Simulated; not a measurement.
**BH₂O (doublet): trial inputs and their diagnosis at a displaced geometry (v1)**

3 inputs are run for BH₂O (doublet) as typed; the log has to tell whether the result can be used and what must change.

The runs use an electronic-structure code, Gaussian basis; the settings change from run to run.

27 further runs of the same task are left out: 15 for a known fault of the program, 4 that didn't finish, 8 set aside as unsound or not needed. Runs told in other sessions of the task aren't counted.

### Step 1. What is computed

The geometry is a PBE0/def2-TZVP stationary point (not a proven minimum) with its atoms shifted at random (size 0.040 Å).

4 atoms, charge 0, spin multiplicity 2.

Atoms are counted from 1 here; the program's logs count them from 0.

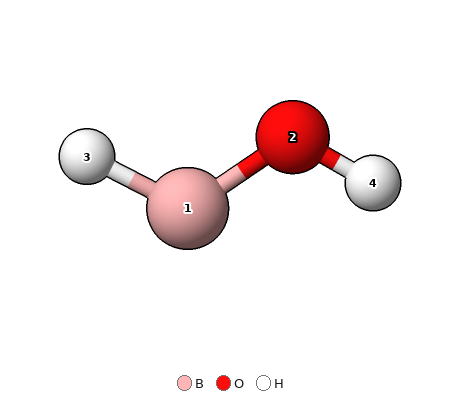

The structure; boron pink, oxygen red, hydrogen white; atoms are numbered from 1 in the order of the file.

### Step 2. Attempt 1

Input file in.yaml:

```yaml
crystal:
  periodic: [false, false, false]
  atoms:
    - {symbol: B, position_ang: [0.000760, -0.230307, 0.750469]}
    - {symbol: O, position_ang: [-0.000073, 0.152711, -0.532572]}
    - {symbol: H, position_ang: [0.047891, 0.610262, 1.594350]}
    - {symbol: H, position_ang: [-0.054886, -0.564062, -1.190045]}
basis:
  gaussian: {orbitals: cc-pVDZ}
correlation: {method: fic_mrcisd_q, electrons: valence, active_space: {window: {electrons: 3, orbitals: 3}}}
magnetization: {spin_polarized: true, initial_magnetization: 1}
```

The run is started by

```console
> dft run in.yaml --threads 1 --pin off --events-out ev --progress --plain --max-ram 2393MiB
```

The program printed:

```text
Error: invalid value for `correlation.active_space`: it starts from restricted Hartree–Fock orbitals; set hamiltonian.xc: hf without magnetization.spin_polarized
```

It took 0.03 s on 1 thread of AMD EPYC 7B13, shared host.

Diagnosis: The run was refused. An active space is asked on unrestricted orbitals. To mend it, drop spin_polarized: true.

### Step 3. Attempt 2

Input file in.yaml:

```yaml
crystal:
  periodic: [false, false, false]
  atoms:
    - {symbol: B, position_ang: [0.000402, -0.121878, 0.397148]}
    - {symbol: O, position_ang: [-0.000039, 0.080815, -0.281837]}
    - {symbol: H, position_ang: [0.025344, 0.322951, 0.843730]}
    - {symbol: H, position_ang: [-0.029046, -0.298502, -0.629772]}
basis:
  gaussian: {orbitals: cc-pVDZ}
magnetization: {spin_polarized: true, initial_magnetization: 1}
correlation: {method: ccsd_t, electrons: all}
output: {forces: true}
```

Launched as before.

The program printed:

```text
Functional definition: HF
  name "HF"
  cite "Fock, Z. Phys. 61, 126 (1930) doi:10.1007/BF01340294"
  parent pbe
  exchange = exact_x
  correlation = 0
346 factors; integrals over basis functions are off by at most 4.7e-4 eV
mean field evaluation 1: about -2657.7015 eV, gradient 4.1e1 eV
mean field evaluation 2: about -2657.7164 eV, gradient 4.1e1 eV
mean field evaluation 4: about -2662.6717 eV, gradient 2.1e0 eV
mean field evaluation 8: about -2662.7342 eV, gradient 1.0e-1 eV
mean field evaluation 16: about -2662.7127 eV, gradient 7.4e-1 eV
mean field evaluation 32: about -2659.2235 eV, gradient 7.5e-4 eV
mean field evaluation 64: about -2659.4808 eV, gradient 5.8e0 eV
a density is far from that of the atoms, so the factors are made again for it
371 factors; integrals over basis functions are off by at most 2.9e-4 eV
mean field evaluation 96: about -2662.7215 eV, gradient 7.4e-1 eV
mean field evaluation 128: about -2660.5961 eV, gradient 4.3e0 eV
mean field evaluation 160: about -2658.0348 eV, gradient 6.2e-1 eV
mean field -2662.73448288 eV, -97.8536873794 hartree, gradient 2.1e-6 eV, S^2 0.752415; 1 other end points of the search recorded, 0 dependent functions left out
reference -2662.73448288 eV, -97.8536873794 hartree; 8, 7 occupied and 30, 31 virtual orbitals, 371 factors
second order -6.22781810 eV of doubles, -0.00000000 eV of singles
cycle   1  -6.53241132 eV  change   -3.0e-1 eV  update   4.0e-2
cycle   2  -6.64810713 eV  change   -1.2e-1 eV  update   1.3e-2
cycle   3  -6.66422585 eV  change   -1.6e-2 eV  update   6.0e-3
cycle   4  -6.66028254 eV  change    3.9e-3 eV  update   2.6e-3
cycle   5  -6.66069272 eV  change   -4.1e-4 eV  update   8.6e-4
cycle   6  -6.66080429 eV  change   -1.1e-4 eV  update   2.8e-4
cycle   7  -6.66075621 eV  change    4.8e-5 eV  update   1.0e-4
cycle   8  -6.66075775 eV  change   -1.5e-6 eV  update   3.2e-5
cycle   9  -6.66075538 eV  change    2.4e-6 eV  update   1.1e-5
cycle  10  -6.66075579 eV  change   -4.1e-7 eV  update   4.4e-6
cycle  11  -6.66075538 eV  change    4.1e-7 eV  update   1.9e-6
cycle  12  -6.66075510 eV  change    2.8e-7 eV  update   6.3e-7
perturbative correction -0.10235799 eV, -0.0037615866 hartree
the calculation of the forces begins
Total energy: -2669.49759596 eV, -98.1022272010 hartree
Atom 0 at     0.000402    -0.121878     0.397148 Å, force    -2.074788  -118.271691   219.465216 eV/Å
Atom 1 at    -0.000039     0.080815    -0.281837 Å, force     7.595022   178.954331  -169.429217 eV/Å
Atom 2 at     0.025344     0.322951     0.843730 Å, force     2.853066    47.425022    58.241460 eV/Å
Atom 3 at    -0.029046    -0.298502    -0.629772 Å, force    -8.373300  -108.107662  -108.277459 eV/Å
Dipole moment:     0.005165     0.232737    -0.489038 e Å
```

Wall time 3.3 s (1 thread of AMD EPYC 7B13, shared host).

What is wrong: The run converged, which proves nothing about the input. The coordinates are scaled by the bohr-ångström factor. The shortest distance is 0.52 Å, against 0.97 Å in the geometry of step 1. Its energy belongs to another geometry. To mend it, restore the coordinates in ångström.

### Step 4. Attempt 3

Input file in.yaml:

```yaml
crystal:
  periodic: [false, false, false]
  atoms:
    - {symbol: B, position_ang: [0.001436, -0.435211, 1.418161]}
    - {symbol: O, position_ang: [-0.000138, 0.288578, -1.006401]}
    - {symbol: H, position_ang: [0.090500, 1.153212, 3.012843]}
    - {symbol: H, position_ang: [-0.103718, -1.065908, -2.248828]}
basis:
  gaussian: {orbitals: def2-SVP}
magnetization: {spin_polarized: true, initial_magnetization: 1}
correlation: {method: ccsdt, electrons: outside_noble_gas, diis_vectors: 12}
```

The command is unchanged.

The program printed:

```text
Functional definition: HF
  name "HF"
  cite "Fock, Z. Phys. 61, 126 (1930) doi:10.1007/BF01340294"
  parent pbe
  exchange = exact_x
  correlation = 0
633 factors; integrals over basis functions are off by at most 1.6e-7 eV
mean field evaluation 1: about -2713.2763 eV, gradient 3.9e1 eV
mean field evaluation 2: about -2713.2776 eV, gradient 3.9e1 eV
mean field evaluation 4: about -2721.7765 eV, gradient 1.3e1 eV
mean field evaluation 8: about -2723.4868 eV, gradient 1.3e0 eV
mean field evaluation 16: about -2727.4511 eV, gradient 3.5e-1 eV
mean field evaluation 32: about -2727.2635 eV, gradient 2.1e-1 eV
mean field evaluation 64: about -2727.3737 eV, gradient 9.6e-1 eV
mean field evaluation 96: about -2723.5539 eV, gradient 9.0e-1 eV
mean field evaluation 128: about -2724.0854 eV, gradient 3.1e0 eV
mean field evaluation 160: about -2725.2942 eV, gradient 3.6e0 eV
mean field evaluation 192: about -2727.3060 eV, gradient 1.0e0 eV
mean field evaluation 224: about -2726.9064 eV, gradient 7.2e-2 eV
mean field evaluation 256: about -2727.2831 eV, gradient 3.5e-1 eV
mean field evaluation 288: about -2724.6725 eV, gradient 4.7e0 eV
mean field evaluation 320: about -2726.9497 eV, gradient 6.1e0 eV
mean field evaluation 352: about -2725.2786 eV, gradient 3.6e0 eV
mean field evaluation 384: about -2724.9549 eV, gradient 2.5e0 eV
mean field evaluation 416: about -2726.9877 eV, gradient 1.5e-1 eV
mean field evaluation 448: about -2726.8895 eV, gradient 1.6e0 eV
mean field evaluation 480: about -2727.0729 eV, gradient 2.4e-1 eV
mean field evaluation 512: about -2726.3082 eV, gradient 2.0e-1 eV
mean field evaluation 544: about -2726.8094 eV, gradient 1.5e0 eV
mean field evaluation 576: about -2726.7886 eV, gradient 4.8e-1 eV
mean field evaluation 608: about -2721.7091 eV, gradient 1.3e1 eV
mean field evaluation 640: about -2727.3136 eV, gradient 4.6e-1 eV
mean field evaluation 672: about -2726.9066 eV, gradient 2.4e-4 eV
mean field evaluation 704: about -2726.1702 eV, gradient 6.3e-1 eV
mean field evaluation 736: about -2727.0163 eV, gradient 4.1e-2 eV
mean field evaluation 768: about -2724.7196 eV, gradient 8.1e0 eV
mean field evaluation 800: about -2725.6063 eV, gradient 2.2e0 eV
mean field evaluation 832: about -2725.8099 eV, gradient 7.9e-1 eV
mean field evaluation 864: about -2725.2701 eV, gradient 6.1e-1 eV
mean field evaluation 896: about -2724.4617 eV, gradient 4.2e-1 eV
mean field evaluation 928: about -2724.7938 eV, gradient 2.6e-3 eV
mean field evaluation 960: about -2726.4281 eV, gradient 9.1e-5 eV
mean field evaluation 992: about -2726.3491 eV, gradient 2.2e-2 eV
mean field evaluation 1024: about -2725.3435 eV, gradient 1.2e-1 eV
mean field evaluation 1056: about -2725.5697 eV, gradient 1.5e-1 eV
mean field evaluation 1088: about -2725.5875 eV, gradient 2.0e-1 eV
mean field evaluation 1120: about -2727.2918 eV, gradient 6.7e-4 eV
mean field evaluation 1152: about -2725.6819 eV, gradient 2.0e-4 eV
mean field -2727.45209638 eV, -100.2320158086 hartree, gradient 2.2e-6 eV, S^2 2.394376; 43 other end points of the search recorded, 0 dependent functions left out
determinant -2727.45209638 eV, -100.2320158086 hartree, with singles and doubles -2733.22235541 eV, -100.4440689168 hartree
determinant -2727.37754170 eV, -100.2292759745 hartree, with singles and doubles -2733.05846149 eV, -100.4380459262 hartree
determinant -2727.29177198 eV, -100.2261239957 hartree, with singles and doubles -2732.92990349 eV, -100.4333215068 hartree
determinant -2727.26901942 eV, -100.2252878545 hartree, with singles and doubles -2732.72372619 eV, -100.4257446309 hartree
determinant -2727.08286534 eV, -100.2184468180 hartree, with singles and doubles -2732.32416504 eV, -100.4110610293 hartree
determinant -2727.01624906 eV, -100.2159987148 hartree, with singles and doubles -2732.41344707 eV, -100.4143420834 hartree
determinant -2726.90661218 eV, -100.2119696339 hartree, with singles and doubles -2732.06920554 eV, -100.4016914405 hartree
determinant -2726.84212510 eV, -100.2095997774 hartree, with singles and doubles -2732.20457051 eV, -100.4066660113 hartree
determinant -2726.78758287 eV, -100.2075953873 hartree, with singles and doubles -2732.32624099 eV, -100.4111373190 hartree
determinant -2726.57620656 eV, -100.1998274512 hartree, with singles and doubles -2732.74619171 eV, -100.4265702236 hartree
determinant -2726.47912556 eV, -100.1962597903 hartree, with singles and doubles -2732.47398880 eV, -100.4165669510 hartree
determinant -2726.42814601 eV, -100.1943863265 hartree, with singles and doubles -2731.33714218 eV, -100.3747886084 hartree
determinant -2726.38143416 eV, -100.1926696976 hartree, with singles and doubles -2732.31049418 eV, -100.4105586345 hartree
determinant -2726.34901530 eV, -100.1914783266 hartree, with singles and doubles -2731.31074980 eV, -100.3738187062 hartree
determinant -2726.32837447 eV, -100.1907197899 hartree, with singles and doubles -2731.16807831 eV, -100.3685756258 hartree
determinant -2726.30830351 eV, -100.1899821959 hartree, with singles and doubles -2731.92383944 eV, -100.3963493349 hartree
determinant -2726.08716768 eV, -100.1818556041 hartree, with singles and doubles -2731.00827749 eV, -100.3627030539 hartree
determinant -2725.88902117 eV, -100.1745738542 hartree, with singles and doubles -2731.42907135 eV, -100.3781669432 hartree
determinant -2725.68187118 eV, -100.1669612324 hartree, with singles and doubles -2730.66623439 eV, -100.3501332018 hartree
determinant -2725.62319533 eV, -100.1648049345 hartree, with singles and doubles -2731.30946911 eV, -100.3737716416 hartree
determinant -2725.52617962 eV, -100.1612396729 hartree, with singles and doubles -2731.06223324 eV, -100.3646858911 hartree
determinant -2725.34374661 eV, -100.1545353834 hartree, with singles and doubles -2730.22242498 eV, -100.3338235068 hartree
determinant -2724.89376132 eV, -100.1379987292 hartree, with singles and doubles -2731.54705418 eV, -100.3825027321 hartree
determinant -2724.79380235 eV, -100.1343253047 hartree, with singles and doubles -2731.34720233 eV, -100.3751583119 hartree
determinant -2724.39765970 eV, -100.1197673311 hartree, with singles and doubles -2729.47599746 eV, -100.3063928012 hartree
determinant -2727.45209638 eV, -100.2320158086 hartree, with singles and doubles -2733.43663855 eV, -100.4519436769 hartree
determinant -2727.37754170 eV, -100.2292759745 hartree, with singles and doubles -2733.35451665 eV, -100.4489257528 hartree
determinant -2727.29177198 eV, -100.2261239957 hartree, with singles and doubles -2733.22602091 eV, -100.4442036212 hartree
determinant -2727.26901942 eV, -100.2252878545 hartree, with singles and doubles -2732.94565866 eV, -100.4339004987 hartree
determinant -2726.57620656 eV, -100.1998274512 hartree, with singles and doubles -2733.22848863 eV, -100.4442943084 hartree
determinant -2726.80419576 eV, -100.2082059000 hartree, with singles and doubles -2733.26836371 eV, -100.4457596904 hartree
determinant -2725.58812876 eV, -100.1635162620 hartree, with singles and doubles -2732.64358767 eV, -100.4227995944 hartree
determinant -2725.10196022 eV, -100.1456498977 hartree, with singles and doubles -2733.24462659 eV, -100.4448873674 hartree
determinant -2725.10196022 eV, -100.1456498977 hartree, with singles and doubles -2733.39116987 eV, -100.4502727335 hartree
determinant -2723.59364420 eV, -100.0902203063 hartree, with singles and doubles -2732.81743614 eV, -100.4291884079 hartree
2 core orbitals not correlated: weight in the atoms' cores, before any rotation towards them, 1.000 or more for the frozen orbitals, at most 0.000 for the correlated occupied ones
reference -2727.45209638 eV, -100.2320158086 hartree; 6, 5 occupied and 30, 31 virtual orbitals, 633 factors
second order -4.16481879 eV of doubles, -0.00000000 eV of singles
cycle   1  -4.83884964 eV  change   -6.7e-1 eV  update   9.6e-2
cycle   2  -5.33535766 eV  change   -5.0e-1 eV  update   6.2e-2
cycle   3  -5.58997317 eV  change   -2.5e-1 eV  update   5.0e-2
cycle   4  -5.73589697 eV  change   -1.5e-1 eV  update   3.7e-2
cycle   5  -5.84730809 eV  change   -1.1e-1 eV  update   3.1e-2
cycle   6  -6.03807755 eV  change   -1.9e-1 eV  update   2.7e-2
cycle   7  -6.16760314 eV  change   -1.3e-1 eV  update   2.1e-2
cycle   8  -6.25282148 eV  change   -8.5e-2 eV  update   1.5e-2
cycle   9  -6.30834753 eV  change   -5.6e-2 eV  update   1.2e-2
cycle  10  -6.33519138 eV  change   -2.7e-2 eV  update   9.5e-3
cycle  11  -6.35208899 eV  change   -1.7e-2 eV  update   7.9e-3
cycle  12  -6.37911546 eV  change   -2.7e-2 eV  update   7.0e-3
cycle  13  -6.40608931 eV  change   -2.7e-2 eV  update   6.2e-3
cycle  14  -6.41293380 eV  change   -6.8e-3 eV  update   5.9e-3
cycle  15  -6.43199750 eV  change   -1.9e-2 eV  update   6.1e-3
cycle  16  -6.43538024 eV  change   -3.4e-3 eV  update   3.2e-3
cycle  17  -6.43576693 eV  change   -3.9e-4 eV  update   2.3e-3
cycle  18  -6.43903247 eV  change   -3.3e-3 eV  update   1.7e-3
cycle  19  -6.44002516 eV  change   -9.9e-4 eV  update   1.4e-3
cycle  20  -6.44146710 eV  change   -1.4e-3 eV  update   1.1e-3
cycle  21  -6.44151504 eV  change   -4.8e-5 eV  update   7.0e-4
cycle  22  -6.44142701 eV  change    8.8e-5 eV  update   3.9e-4
cycle  23  -6.44164965 eV  change   -2.2e-4 eV  update   2.6e-4
cycle  24  -6.44172042 eV  change   -7.1e-5 eV  update   2.2e-4
cycle  25  -6.44197586 eV  change   -2.6e-4 eV  update   2.0e-4
cycle  26  -6.44209943 eV  change   -1.2e-4 eV  update   1.7e-4
cycle  27  -6.44230409 eV  change   -2.0e-4 eV  update   1.1e-4
cycle  28  -6.44239307 eV  change   -8.9e-5 eV  update   8.5e-5
cycle  29  -6.44249566 eV  change   -1.0e-4 eV  update   8.0e-5
cycle  30  -6.44253739 eV  change   -4.2e-5 eV  update   6.3e-5
cycle  31  -6.44257433 eV  change   -3.7e-5 eV  update   4.7e-5
cycle  32  -6.44261696 eV  change   -4.3e-5 eV  update   4.4e-5
cycle  33  -6.44263651 eV  change   -2.0e-5 eV  update   2.8e-5
cycle  34  -6.44264968 eV  change   -1.3e-5 eV  update   2.3e-5
cycle  35  -6.44264620 eV  change    3.5e-6 eV  update   1.8e-5
cycle  36  -6.44263294 eV  change    1.3e-5 eV  update   1.7e-5
cycle  37  -6.44261889 eV  change    1.4e-5 eV  update   1.5e-5
cycle  38  -6.44260810 eV  change    1.1e-5 eV  update   1.4e-5
cycle  39  -6.44260125 eV  change    6.8e-6 eV  update   1.1e-5
cycle  40  -6.44259812 eV  change    3.1e-6 eV  update   8.7e-6
cycle  41  -6.44259870 eV  change   -5.7e-7 eV  update   7.0e-6
cycle  42  -6.44260151 eV  change   -2.8e-6 eV  update   6.1e-6
cycle  43  -6.44260735 eV  change   -5.8e-6 eV  update   5.8e-6
cycle  44  -6.44261303 eV  change   -5.7e-6 eV  update   6.1e-6
cycle  45  -6.44261625 eV  change   -3.2e-6 eV  update   5.1e-6
cycle  46  -6.44261697 eV  change   -7.2e-7 eV  update   3.9e-6
cycle  47  -6.44261529 eV  change    1.7e-6 eV  update   3.5e-6
cycle  48  -6.44261231 eV  change    3.0e-6 eV  update   2.9e-6
cycle  49  -6.44261037 eV  change    1.9e-6 eV  update   2.4e-6
cycle  50  -6.44260884 eV  change    1.5e-6 eV  update   2.0e-6
cycle  51  -6.44260608 eV  change    2.8e-6 eV  update   1.7e-6
cycle  52  -6.44260459 eV  change    1.5e-6 eV  update   1.6e-6
cycle  53  -6.44260373 eV  change    8.6e-7 eV  update   1.2e-6
cycle  54  -6.44260366 eV  change    6.9e-8 eV  update   9.1e-7
cycle  55  -6.44260391 eV  change   -2.4e-7 eV  update   6.5e-7
cycle  56  -6.44260418 eV  change   -2.7e-7 eV  update   4.0e-7
cycle  57  -6.44260436 eV  change   -1.9e-7 eV  update   3.0e-7
cycle  58  -6.44260465 eV  change   -2.9e-7 eV  update   2.2e-7
cycle  59  -6.44260498 eV  change   -3.2e-7 eV  update   1.9e-7
cycle  60  -6.44260514 eV  change   -1.6e-7 eV  update   1.4e-7
cycle  61  -6.44260538 eV  change   -2.4e-7 eV  update   1.3e-7
cycle  62  -6.44260551 eV  change   -1.3e-7 eV  update   1.1e-7
cycle  63  -6.44260560 eV  change   -8.8e-8 eV  update   1.0e-7
cycle  64  -6.44260564 eV  change   -4.4e-8 eV  update   8.6e-8
Total energy: -2733.89470202 eV, -100.4687771989 hartree
```

Wall time 70 s (1 thread of AMD EPYC 7B13, shared host); peak memory 0.29 GiB.

**Diagnosis.** The run converged, which proves nothing about the input. The coordinates are scaled by the bohr-ångström factor. The shortest distance is 1.84 Å, against 0.97 Å in the geometry of step 1. Its energy belongs to another geometry. Fix: restore the coordinates in ångström.

### Step 5. How the runs ended

```csv
attempt,level,ended,cause,time
1,"MRCISD+Q(3,3)/cc-pVDZ",refused,an active space is asked on unrestricted orbitals,0.03 s
2,CCSD(T) on UHF/cc-pVDZ,converged,the coordinates are scaled by the bohr-ångström factor,3.3 s
3,CCSDT on UHF/def2-SVP,converged,the coordinates are scaled by the bohr-ångström factor,70 s
```

1 refused, 2 converged. The input that converges on a wrong geometry or spin is the dangerous one: no error points at it, so geometry and ⟨S²⟩ have to be checked.
